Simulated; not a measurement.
**SiP (quartet): correlated methods under varied settings at distance Si1–P2 = 3.259 Å**

What do other methods and options give for SiP (quartet) at this geometry, and how long do they take?

Method: the settings change from run to run; program: unnamed code, Gaussian basis.

25 further runs of the same task are left out: 19 that didn't finish, 6 set aside as unsound or not needed.

## (1) What is computed

The geometry derives from a PBE0/def2-TZVP stationary point (not a proven minimum). One bond is set to the value named and the two fragments are kept rigid.

2 atoms, charge 0, spin multiplicity 4.

Atoms are counted from 1 here; the program's logs count them from 0.

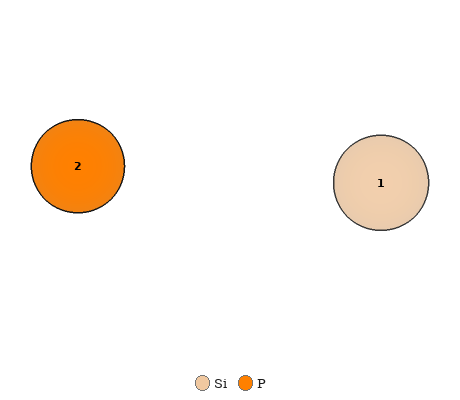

The geometry (silicon light orange, phosphorus orange); atoms are numbered from 1 in the order of the file.

Geometry (Å):

```xyz
2

Si    0.0000    0.0000    0.0000
P     0.0000    0.0000    3.2590
```

## (2) NEVPT2(3,7)/6-31G

Contents of in.yaml:

```yaml
crystal:
  periodic: [false, false, false]
  atoms:
    - {symbol: Si, position_ang: [0.000000, 0.000000, 0.000000]}
    - {symbol: P, position_ang: [0.000000, 0.000000, 3.259000]}
basis:
  gaussian: {orbitals: 6-31G}
magnetization: {spin_polarized: false, initial_magnetization: 3}
correlation: {method: sc_nevpt2, electrons: outside_noble_gas, active_space: {window: {electrons: 3, orbitals: 7}, states: [{multiplicity: 4, weights: [1, 0.5]}]}}
```

Started as:

```sh
$ dft run in.yaml --threads 1 --pin off --events-out ev --progress --plain --max-ram 2393MiB
```

Output, shortened:

```text
Functional definition: HF
  name "HF"
  cite "Fock, Z. Phys. 61, 126 (1930) doi:10.1007/BF01340294"
  parent pbe
[...]
492 factors; integrals over basis functions are off by at most 3.3e-8 eV
[...]
mean field -17128.78047323 eV, -629.4710720867 hartree, gradient 3.0e-6 eV, S^2 3.750000; 9 other end points of the search recorded, 0 dependent functions left out
reference -17128.78047323 eV, -629.4710720867 hartree; 16, 13 occupied and 10, 13 virtual orbitals, 492 factors
state -17128.81701395 eV, -629.4724149334 hartree
state -17128.81519780 eV, -629.4723481911 hartree
state -17128.81701395 eV, -629.4724149334 hartree; corrected -17130.40196172 eV, -629.5306606898 hartree
state -17128.81519780 eV, -629.4723481911 hartree; corrected -17130.35392296 eV, -629.5288952979 hartree
state -17128.02016001 eV, -629.4431310912 hartree
state -17127.92086936 eV, -629.4394822274 hartree
state -17128.02016001 eV, -629.4431310912 hartree; corrected -17129.08393675 eV, -629.4822241655 hartree
state -17127.92086936 eV, -629.4394822274 hartree; corrected -17128.99420665 eV, -629.4789266451 hartree
state -17128.81701395 eV, -629.4724149334 hartree; corrected -17130.40196172 eV, -629.5306606898 hartree
state -17128.81519780 eV, -629.4723481911 hartree; corrected -17130.35392296 eV, -629.5288952979 hartree
state -17127.86876766 eV, -629.4375675252 hartree
state -17127.84929103 eV, -629.4368517721 hartree
state -17127.86876766 eV, -629.4375675252 hartree; corrected -17129.01521382 eV, -629.4796986444 hartree
state -17127.84929103 eV, -629.4368517721 hartree; corrected -17128.97116967 eV, -629.4780800517 hartree
state -17128.81701395 eV, -629.4724149334 hartree; corrected -17130.40196172 eV, -629.5306606898 hartree
state -17128.81519780 eV, -629.4723481911 hartree; corrected -17130.35392296 eV, -629.5288952979 hartree
WARN: 1 active orbitals are nearly empty or full. The corrections depend on them more than the energy does, and are more stable in an active space without them
Total energy: -17130.38594880 eV, -629.5300722259 hartree
```

Wall time 5 s (1 thread of Arm Neoverse V2, shared host).

From the report: 35 determinants; active occupations (of the averaged states) 1.00, 1.00, 0.67, 0.33, 0.00, 0.00, 0.00. The report marks this result as in doubt.

## (3) BCCD on UHF/6-31G

Contents of in.yaml:

```yaml
crystal:
  periodic: [false, false, false]
  atoms:
    - {symbol: Si, position_ang: [0.000000, 0.000000, 0.000000]}
    - {symbol: P, position_ang: [0.000000, 0.000000, 3.259000]}
basis:
  gaussian: {orbitals: 6-31G, point_charges: [{charge: -0.50, position_ang: [2.942, -0.655, 0.422]}]}
magnetization: {spin_polarized: true, initial_magnetization: 3}
correlation: {method: bccd, electrons: all}
```

Same command.

Output, shortened:

```text
Functional definition: HF
  name "HF"
  cite "Fock, Z. Phys. 61, 126 (1930) doi:10.1007/BF01340294"
  parent pbe
[...]
280 factors; integrals over basis functions are off by at most 1.3e-4 eV
[...]
mean field -17129.94292337 eV, -629.5137913414 hartree, gradient 5.1e-6 eV, S^2 4.469242; 28 other end points of the search recorded, 0 dependent functions left out
determinant -17129.94292337 eV, -629.5137913414 hartree, with singles and doubles -17131.76327332 eV, -629.5806879681 hartree
determinant -17129.59386200 eV, -629.5009635729 hartree, with singles and doubles -17131.43018327 eV, -629.5684471347 hartree
determinant -17129.42344011 eV, -629.4947006838 hartree, with singles and doubles -17131.08745847 eV, -629.5558522308 hartree
determinant -17129.40740942 eV, -629.4941115667 hartree, with singles and doubles -17131.08195406 eV, -629.5556499472 hartree
[...]
determinant -17128.29233893 eV, -629.4531334823 hartree, with singles and doubles -17130.33719889 eV, -629.5282806996 hartree
determinant -17128.07202402 eV, -629.4450370585 hartree, with singles and doubles -17130.67533474 eV, -629.5407069628 hartree
determinant -17129.94292337 eV, -629.5137913414 hartree, with singles and doubles -17131.82943659 eV, -629.5831194235 hartree
determinant -17129.59386200 eV, -629.5009635729 hartree, with singles and doubles -17131.49527227 eV, -629.5708391114 hartree
determinant -17129.36460978 eV, -629.4925387091 hartree, with singles and doubles -17131.79150165 eV, -629.5817253403 hartree
reference -17129.94292337 eV, -629.5137913414 hartree; 16, 13 occupied and 10, 13 virtual orbitals, 280 factors
second order -1.09074032 eV of doubles, -0.00000000 eV of singles
cycle   1  -2.00213276 eV  change   -1.2e-1 eV  update   7.0e-2
[...]
cycle  19  -1.87327074 eV  change    1.1e-5 eV  update   1.4e-5
Total energy: -17131.81619410 eV, -629.5826327712 hartree
```

Run time: 7.5 s. Hardware: 1 thread of Arm Neoverse V2, shared host.

From the report: ⟨S²⟩ of the determinant 4.469 (pure quartet: 3.75); correlation -1.8733 eV; largest double amplitude 0.25. The determinant is far from a pure spin state, so its energy mixes those of several spin states (harmless only where they are near-degenerate, as at dissociation).

## (4) CCSD on ROHF/def2-SVPD

Contents of in.yaml:

```yaml
crystal:
  periodic: [false, false, false]
  atoms:
    - {symbol: Si, position_ang: [0.000000, 0.000000, 0.000000]}
    - {symbol: P, position_ang: [0.000000, 0.000000, 3.259000]}
basis:
  gaussian: {orbitals: def2-SVPD}
magnetization: {spin_polarized: false, initial_magnetization: 3}
correlation: {method: ccsd, electrons: outside_noble_gas}
```

Launched as before.

Output, shortened:

```text
Functional definition: HF
  name "HF"
  cite "Fock, Z. Phys. 61, 126 (1930) doi:10.1007/BF01340294"
  parent pbe
[...]
445 factors; integrals over basis functions are off by at most 6.0e-4 eV
[...]
mean field -17124.37193829 eV, -629.3090614158 hartree, gradient 2.3e-6 eV, S^2 3.750000; 26 other end points of the search recorded, 0 dependent functions left out
[...]
determinant -17124.37193829 eV, -629.3090614158 hartree, with singles and doubles -17129.68365122 eV, -629.5042632657 hartree
determinant -17123.84433129 eV, -629.2896722165 hartree, with singles and doubles -17128.67826519 eV, -629.4673160105 hartree
determinant -17123.50747605 eV, -629.2772930147 hartree, with singles and doubles -17128.44367519 eV, -629.4586949872 hartree
determinant -17123.37755152 eV, -629.2725183763 hartree, with singles and doubles -17128.40087383 eV, -629.4571220660 hartree
[...]
determinant -17122.27202612 eV, -629.2318910672 hartree, with singles and doubles -17127.15910884 eV, -629.4114880446 hartree
determinant -17122.20636810 eV, -629.2294781795 hartree, with singles and doubles -17127.76188318 eV, -629.4336395928 hartree
determinant -17121.97675879 eV, -629.2210401928 hartree, with singles and doubles -17127.94548748 eV, -629.4403869264 hartree
unrestricted determinant -17125.34330394 eV, -629.3447584450 hartree, S^2 4.5215
10 core orbitals not correlated: weight in the atoms' cores, before any rotation towards them, 1.000 or more for the frozen orbitals, at most 0.000 for the correlated occupied ones
reference -17124.37193829 eV, -629.3090614158 hartree; 6, 3 occupied and 32, 35 virtual orbitals, 445 factors
second order -3.95581718 eV of doubles, -0.14785236 eV of singles
cycle   1  -5.31183841 eV  change   -1.3e-4 eV  update   6.6e-3
[...]
cycle  14  -5.32377880 eV  change   -3.4e-6 eV  update   4.1e-6
Total energy: -17129.69571709 eV, -629.5047066783 hartree
```

Run time: 11 s. Hardware: 1 thread of Arm Neoverse V2, shared host.

From the report: correlation -5.3238 eV; T1 0.052; largest double amplitude 0.22.

## (5) The runs in one table

 † marks a result that the program doubts.

```tsv
level	correlated	functions	energy (eV)	time
NEVPT2(3,7)/6-31G (mean of several states) †	outside noble gas	26	-17130.3859	5 s
BCCD on UHF/6-31G (beside a point charge)	all	26	-17131.8162	7.5 s
CCSD on ROHF/def2-SVPD	outside noble gas	48	-17129.6957	11 s
```

## (6) Summary of results

| quantity | value |
| --- | --- |
| runs | 3 |
| quickest | NEVPT2(3,7)/6-31G (mean of several states) †, 5 s |
| slowest | CCSD on ROHF/def2-SVPD, 11 s |

Total energies in different bases, with other cores or another treatment of relativity can't be set against each other. CCSD on ROHF/def2-SVPD took 2 times as long as NEVPT2(3,7)/6-31G (mean of several states) †; the jobs differ in more than the method.
